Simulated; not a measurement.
# In on the Ga site in Ga₂O₃: how the atoms around it move

In on the Ga site in Ga₂O₃, a crystal with space group R3̄c: neutral, in a supercell of 80 atoms. The atoms were relaxed with PBEsol.

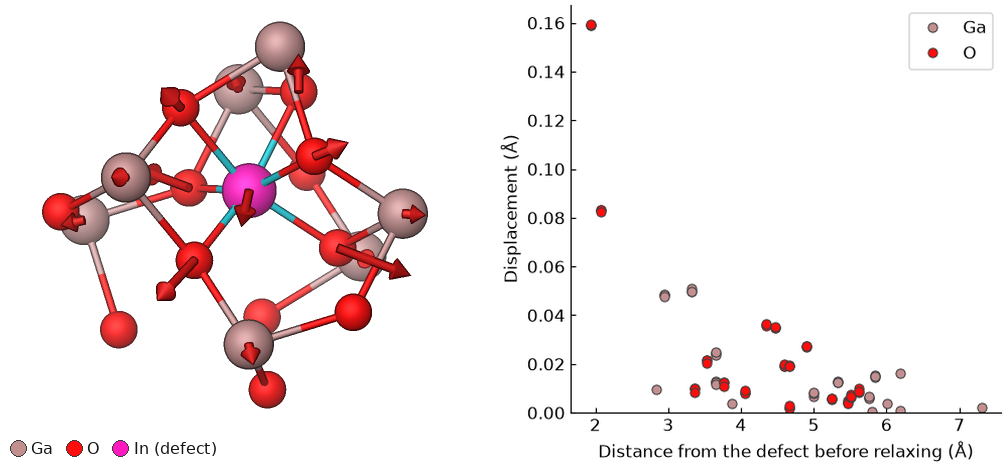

Left: the surroundings of the defect before relaxing, with arrows 9 times as long as the displacements. Right: how far each other atom moves.

The nearest neighbours of the In atom are six O. Their distance from it grows from 2.00 to 2.13 Å on average. The largest displacement of another atom is 0.16 Å; beyond 5.0 Å, half the shortest distance between a defect and its periodic image, no atom moves by more than 0.02 Å.

Cost of the run (relaxation of atoms, PBEsol, InGa31O48, 80 atoms, k-mesh 1×1×1, cutoff 420 eV): 60 s of wall time on 8 threads of Arm Neoverse V2, shared host.
